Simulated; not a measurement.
# GaH2Me (CH₅Ga): trial inputs and their diagnosis

Aim: try 2 inputs for GaH2Me (CH₅Ga) as typed, read how each ends, and find what has to change.

The runs use an electronic-structure code, Gaussian basis; the settings change from run to run.

## 1. The molecule

The structure was relaxed beforehand with PBE0-D4 in a triple-zeta def2 set.

7 atoms, charge 0, spin multiplicity 1.

Atoms are counted from 1 here; the program's logs count them from 0.

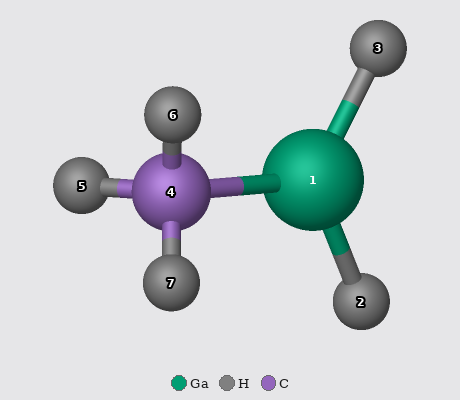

The geometry (gallium teal, hydrogen grey, carbon purple); atoms are numbered from 1 in the order of the file.

## 2. Try 1

File in.yaml:

```yaml
crystal:
  periodic: [false, false, false]
  atoms:
    - {symbol: Ga, position_ang: [0.478108, 1.004633, -0.000385]}
    - {symbol: H, position_ang: [2.148427, 0.939067, 0.065003]}
    - {symbol: H, position_ang: [-0.254443, 2.282932, -0.030718]}
    - {symbol: C, position_ang: [-0.493686, -0.766491, 0.018950]}
    - {symbol: H, position_ang: [-0.550346, -1.226259, -1.027022]}
    - {symbol: H, position_ang: [-1.458878, -0.651459, 0.367383]}
    - {symbol: H, position_ang: [0.061399, -1.481269, 0.639838]}
basis:
  gaussian: {orbitals: def2-SVPD}
magnetization: {spin_polarized: true, initial_magnetization: 1}
hamiltonian: {xc: {name: PBE0}}
output: {forces: true}
```

On the command line:

```bash
dft run in.yaml --threads 4 --pin off --events-out ev --progress --plain --max-ram 3916MiB
```

The program printed:

```text
Error: a molecule whose nuclei and cores have a total charge of 42 cannot have a net charge of 0 together with 1 unpaired electrons
```

Wall time 0.05 s (4 threads of Intel Xeon at 2.60GHz, shared host).

Diagnosis: The program refused the input. The number of unpaired electrons doesn't fit the electron count. Its coordinates are also moved off the relaxed structure (shortest distance 1.03 Å, against 1.09 Å), and have to be restored too. Fix: make charge and initial_magnetization agree: an even electron count takes an even number of unpaired electrons.

## 3. Try 2

File in.yaml:

```yaml
crystal:
  periodic: [false, false, false]
  atoms:
    - {symbol: Ga, position_ang: [0.526546, 0.921373, 0.005768]}
    - {symbol: H, position_ang: [2.100395, 0.934805, 0.024219]}
    - {symbol: H, position_ang: [-0.242694, 2.293379, -0.047904]}
    - {symbol: C, position_ang: [-0.454557, -0.782663, 0.019685]}
    - {symbol: H, position_ang: [-0.533782, -1.152806, -1.007847]}
    - {symbol: H, position_ang: [-1.467540, -0.669546, 0.408391]}
    - {symbol: H, position_ang: [0.071633, -1.544531, 0.597678]}
basis:
  gaussian: {orbitals: cc-pVDZ, final_grid: {core_spheres: 1, valence_spheres: 1, degree: 3}}
hamiltonian: {xc: {name: PBE}}
output: {forces: true}
```

Launched as before.

The program printed:

```text
Functional definition: PBE
  name "PBE"
  cite "Perdew, Burke & Ernzerhof, Phys. Rev. Lett. 77, 3865 (1996) doi:10.1103/PhysRevLett.77.3865"
  parent pbe
  parameter kappa = 0.804
  parameter beta = 0.06672455060314922
  exchange = pbe_x(kappa = kappa, mu = beta*pi^2/3)
  correlation = pbe_c(beta = beta)
848 factors; their error is unknown
mean field evaluation 1: about -53477.3617 eV, gradient 5.6e1 eV
mean field evaluation 2: about -53463.1536 eV, gradient 8.2e1 eV
mean field evaluation 4: about -53485.2110 eV, gradient 2.7e0 eV
mean field evaluation 8: about -53260.6008 eV, gradient 2.0e2 eV
mean field evaluation 16: about -53563.0250 eV, gradient 5.3e1 eV
mean field evaluation 32: about -53584.7950 eV, gradient 8.8e-1 eV
mean field evaluation 64: about -53468.6388 eV, gradient 3.7e1 eV
mean field evaluation 96: about -53498.4103 eV, gradient 2.1e1 eV
mean field evaluation 128: about -53500.2163 eV, gradient 1.8e1 eV
mean field -53503.34730176 eV, -1966.2117474685 hartree, gradient 2.5e-5 eV, S^2 0.000000; 8 other end points of the search recorded, 0 dependent functions left out
the calculation of the forces begins
reference -53503.34745938 eV, -1966.2117532606 hartree; 21, 21 occupied and 45, 45 virtual orbitals, 848 factors
Total energy: -53503.34745938 eV, -1966.2117532606 hartree
Atom 0 at     0.526546     0.921373     0.005768 Å, force    -3.754988    -6.255652    -1.505873 eV/Å
Atom 1 at     2.100395     0.934805     0.024219 Å, force     2.391985    -0.853248     0.341198 eV/Å
Atom 2 at    -0.242694     2.293379    -0.047904 Å, force    -1.937264     1.790835    -0.025097 eV/Å
Atom 3 at    -0.454557    -0.782663     0.019685 Å, force    -3.601053    -3.693927     5.699710 eV/Å
Atom 4 at    -0.533782    -1.152806    -1.007847 Å, force     1.555319     3.348204     2.681662 eV/Å
Atom 5 at    -1.467540    -0.669546     0.408391 Å, force     3.398225     3.054731    -3.670936 eV/Å
Atom 6 at     0.071633    -1.544531     0.597678 Å, force     1.947778     2.609057    -3.520664 eV/Å
Dipole moment:    -0.343519    -0.622826    -0.036317 e Å
```

Wall time 2.1 s (4 threads of Intel Xeon at 2.60GHz, shared host).

What is wrong: It ended without an error, which proves nothing about the input. The integration grid is far too coarse. Its energy carries the error of the grid. Cure: drop final_grid and take the default grid.

## 4. Summary

| try | level | ended | cause | time |
| --- | --- | --- | --- | --- |
| 1 | PBE0/def2-SVPD | refused | the number of unpaired electrons doesn't fit the electron count | 0.05 s |
| 2 | PBE/cc-pVDZ | converged | the integration grid is far too coarse | 2.1 s |

1 refused, 1 converged. A refusal costs next to no computing time. The dangerous case is the input that converges on a wrong geometry, charge, spin, basis or grid: often only a look at the input shows it.
